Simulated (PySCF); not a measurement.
**P2 (diphosphorus): M06-L/def2-TZVPPD**

Aim: the vertical ionisation energy of P2 (diphosphorus) at M06-L/def2-TZVPPD, from 2 runs. Input form: a Python script.

The calculation is run with PySCF 2.14.0.

1 further run of the same task is left out (set aside as unsound or not needed).

**Measured values to compare with.**

NIST CCCBDB quotes, for the gas: vertical ionisation energy 10.62 eV.

How close the calculation comes is told below.

## (1) The structure to begin with

P2 has 2 atoms, charge 0, and is taken as a singlet. As SMILES, `P#P`. The bond length is the measured one.

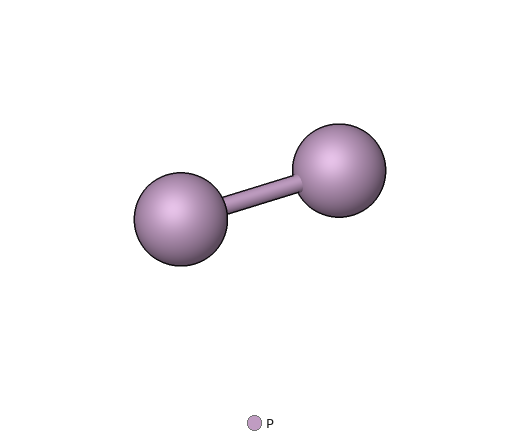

Viewed from a chosen angle; phosphorus pink.

## (2) A single-point energy at M06-L/def2-TZVPPD

The input, input.py:

```python
# diphosphorus
from pyscf import gto, dft

system = gto.Mole()
system.atom = '''
P    0.000000   0.000000   0.000000
P    0.000000   0.000000   1.893400
'''
system.spin = 0
system.verbose = 4
system.max_memory = 1860
system.basis = 'def2-tzvppd'
system.build()

ks = dft.RKS(system)
ks.xc = 'm06-l'
ks.conv_tol = 1e-10
ks.grids.level = 5
ks.kernel()
if not ks.converged:
    ks = ks.newton().run(ks.mo_coeff, ks.mo_occ)

e_tot = ks.e_tot
print('E(%s) = %.9f' % ('M06-L', e_tot))
```

The run is started by

```sh
$ OMP_NUM_THREADS=1 python input.py
```

The log of the run:

```text
PySCF version 2.14.0

[INPUT] num. atoms = 2
[INPUT] num. electrons = 30
[INPUT] charge = 0
[INPUT] spin (= nelec alpha-beta = 2S) = 0
[INPUT] symmetry False subgroup None
[INPUT] Mole.unit = angstrom
[INPUT] Symbol           X                Y                Z      unit          X                Y                Z       unit  Magmom
[INPUT]  1 P      0.000000000000   0.000000000000   0.000000000000 AA    0.000000000000   0.000000000000   0.000000000000 Bohr   0.0
[INPUT]  2 P      0.000000000000   0.000000000000   1.893400000000 AA    0.000000000000   0.000000000000   3.578007444251 Bohr   0.0

nuclear repulsion = 62.8841620666526
number of shells = 32
number of NR pGTOs = 138
number of NR cGTOs = 96
basis = def2-tzvppd
ecp = {}

******** <class 'pyscf.dft.rks.RKS'> ********
method = RKS
initial guess = minao
damping factor = 0
level_shift factor = 0
DIIS = <class 'pyscf.scf.diis.CDIIS'>
diis_start_cycle = 1
diis_space = 8
diis_damp = 0
SCF conv_tol = 1e-10
SCF conv_tol_grad = None
SCF max_cycles = 50
direct_scf = True
direct_scf_tol = 1e-13
XC library pyscf.dft.libxc version 7.0.0
    S. Lehtola, C. Steigemann, M. J.T. Oliveira, and M. A.L. Marques.,  SoftwareX 7, 1–5 (2018)
XC functionals = m06-l
    Y. Zhao and D. G. Truhlar.,  Theor. Chem. Acc. 120, 215 (2008)
radial grids:
    Treutler-Ahlrichs [JCP 102, 346 (1995); DOI:10.1063/1.469408] (M4) radial grids

becke partition: Becke, JCP 88, 2547 (1988); DOI:10.1063/1.454033
pruning grids: <function nwchem_prune>
grids dens level: 5
symmetrized grids: False
atomic radii adjust function: <function treutler_atomic_radii_adjust>
small_rho_cutoff = 0
Set gradient conv threshold to 1e-05
Initial guess from minao.
tot grids = 87176
init E= -682.80264352368
  HOMO = -0.297507356714413  LUMO = -0.137836985250644  gap/eV = 4.34485
cycle= 1 E= -682.67983968319  delta_E= 0.123  |g|= 0.269  |ddm|= 1.47
  HOMO = -0.23345375993052  LUMO = -0.101201037054363  gap/eV = 3.59878
cycle= 2 E= -682.676866309078  delta_E= 0.00297  |g|= 0.282  |ddm|= 0.552
  HOMO = -0.265256881807006  LUMO = -0.118833815879133  gap/eV = 3.98437
cycle= 3 E= -682.697497545257  delta_E= -0.0206  |g|= 0.0227  |ddm|= 0.228
  HOMO = -0.265106246826052  LUMO = -0.117661506786155  gap/eV = 4.01218
cycle= 4 E= -682.697558272693  delta_E= -6.07e-05  |g|= 0.00294  |ddm|= 0.0207
  HOMO = -0.265473572599638  LUMO = -0.117823023263317  gap/eV = 4.01778
cycle= 5 E= -682.697559879479  delta_E= -1.61e-06  |g|= 0.000375  |ddm|= 0.00569
  HOMO = -0.265423085088776  LUMO = -0.117795441185996  gap/eV = 4.01715
cycle= 6 E= -682.697559923119  delta_E= -4.36e-08  |g|= 8.42e-05  |ddm|= 0.00249
  HOMO = -0.265450932208741  LUMO = -0.117815694771298  gap/eV = 4.01736
cycle= 7 E= -682.69755992567  delta_E= -2.55e-09  |g|= 1.66e-05  |ddm|= 0.000275
  HOMO = -0.265447533097173  LUMO = -0.117812412896197  gap/eV = 4.01736
cycle= 8 E= -682.697559925775  delta_E= -1.06e-10  |g|= 2.16e-06  |ddm|= 9.98e-05
  HOMO = -0.265448114076446  LUMO = -0.117813000696313  gap/eV = 4.01736
cycle= 9 E= -682.697559925778  delta_E= -2.27e-12  |g|= 2.84e-07  |ddm|= 6.93e-06
  HOMO = -0.265448105808138  LUMO = -0.117812986661605  gap/eV = 4.01736
Extra cycle  E= -682.697559925776  delta_E= 1.14e-12  |g|= 3.37e-07  |ddm|= 6.51e-07
converged SCF energy = -682.697559925776
E(M06-L) = -682.697559926
```

Wall time 9.9 s (1 thread of Intel Xeon Platinum 8259CL at 2.50GHz (Skylake/Cascade Lake), shared host); peak memory 0.51 GiB.

## (3) The doublet cation at the same level

The input, geometry.xyz:

```xyz
2

P      0.000000     0.000000     0.000000
P      0.000000     0.000000     1.893400
```

The input, run.py:

```python
from pyscf import gto, dft

mol = gto.M(
    atom='geometry.xyz',
    verbose=4,
    spin=1,
    basis='def2-tzvppd',
    charge=1,
    max_memory=1860,
)

mf = dft.UKS(mol, xc='m06-l')
mf.grids.level = 5
mf.conv_tol = 1e-10
mf.kernel()
if not mf.converged:
    mf = mf.newton().run(mf.mo_coeff, mf.mo_occ)

energy = mf.e_tot
print(f'total energy: {energy:.8f} hartree')
```

The run is started by

```sh
$ OMP_NUM_THREADS=1 python run.py
```

The log of the run:

```text
PySCF version 2.14.0

[INPUT] num. atoms = 2
[INPUT] num. electrons = 29
[INPUT] charge = 1
[INPUT] spin (= nelec alpha-beta = 2S) = 1
[INPUT] symmetry False subgroup None
[INPUT] Mole.unit = angstrom
[INPUT] Symbol           X                Y                Z      unit          X                Y                Z       unit  Magmom
[INPUT]  1 P      0.000000000000   0.000000000000   0.000000000000 AA    0.000000000000   0.000000000000   0.000000000000 Bohr   0.0
[INPUT]  2 P      0.000000000000   0.000000000000   1.893400000000 AA    0.000000000000   0.000000000000   3.578007444251 Bohr   0.0

nuclear repulsion = 62.8841620666526
number of shells = 32
number of NR pGTOs = 138
number of NR cGTOs = 96
basis = def2-tzvppd
ecp = {}

******** <class 'pyscf.dft.uks.UKS'> ********
method = UKS
initial guess = minao
damping factor = 0
level_shift factor = 0
DIIS = <class 'pyscf.scf.diis.CDIIS'>
diis_start_cycle = 1
diis_space = 8
diis_damp = 0
SCF conv_tol = 1e-10
SCF conv_tol_grad = None
SCF max_cycles = 50
direct_scf = True
direct_scf_tol = 1e-13
number electrons alpha = 15  beta = 14
XC library pyscf.dft.libxc version 7.0.0
    S. Lehtola, C. Steigemann, M. J.T. Oliveira, and M. A.L. Marques.,  SoftwareX 7, 1–5 (2018)
XC functionals = m06-l
    Y. Zhao and D. G. Truhlar.,  Theor. Chem. Acc. 120, 215 (2008)
radial grids:
    Treutler-Ahlrichs [JCP 102, 346 (1995); DOI:10.1063/1.469408] (M4) radial grids

becke partition: Becke, JCP 88, 2547 (1988); DOI:10.1063/1.454033
pruning grids: <function nwchem_prune>
grids dens level: 5
symmetrized grids: False
atomic radii adjust function: <function treutler_atomic_radii_adjust>
small_rho_cutoff = 0
Set gradient conv threshold to 1e-05
tot grids = 87176
init E= -682.80264352368
[... the frontier-level lines of each cycle are left out ...]


cycle= 1 E= -682.284324253171  delta_E= 0.518  |g|= 0.218  |ddm|= 1.06



cycle= 2 E= -682.287563187608  delta_E= -0.00324  |g|= 0.245  |ddm|= 0.952



cycle= 3 E= -682.311509676688  delta_E= -0.0239  |g|= 0.0685  |ddm|= 0.167
cycle= 4 E= -682.313951508169  delta_E= -0.00244  |g|= 0.0342  |ddm|= 0.105
cycle= 5 E= -682.314748474811  delta_E= -0.000797  |g|= 0.00682  |ddm|= 0.0675
cycle= 6 E= -682.31476533414  delta_E= -1.69e-05  |g|= 0.00144  |ddm|= 0.00738
cycle= 7 E= -682.31476677613  delta_E= -1.44e-06  |g|= 0.000129  |ddm|= 0.00261
cycle= 8 E= -682.314766786979  delta_E= -1.08e-08  |g|= 1.6e-05  |ddm|= 0.000242
cycle= 9 E= -682.314766787197  delta_E= -2.18e-10  |g|= 1.39e-06  |ddm|= 4.37e-05
cycle= 10 E= -682.314766787199  delta_E= -2.73e-12  |g|= 2.98e-07  |ddm|= 3.28e-06
Extra cycle  E= -682.314766787199  delta_E=    0  |g|= 2.63e-07  |ddm|= 1.58e-06
converged SCF energy = -682.314766787199  <S^2> = 0.75619015  2S+1 = 2.0061806
total energy: -682.31476679 hartree
```

It took 19 s on 1 thread of Intel Xeon Platinum 8259CL at 2.50GHz (Skylake/Cascade Lake), shared host; peak memory 0.51 GiB.

## (4) Results

At M06-L/def2-TZVPPD:

```
                                          quantity          value
                          singlet P2: total energy  -682.69756 Eh
                         singlet P2: dipole moment         0.00 D
                           singlet P2: HOMO energy       -7.22 eV
                           singlet P2: LUMO energy       -3.21 eV
                         singlet P2: HOMO–LUMO gap        4.02 eV
                      doublet cation: total energy  -682.31477 Eh
doublet cation: HOMO energy (highest over α and β)      -14.24 eV
 doublet cation: LUMO energy (lowest over α and β)      -13.52 eV
                              doublet cation: ⟨S²⟩          0.756
vertical ionisation energy (to the doublet cation)      10.416 eV
```

In words: Removing an electron at fixed nuclei costs 10.42 eV (1005 kJ/mol). −ε(HOMO) before ionisation, 7.22 eV, is 3.19 eV below this ionisation energy. The measured vertical value is 10.62 eV (NIST CCCBDB): this level is 0.20 eV (1.9 %) too low.
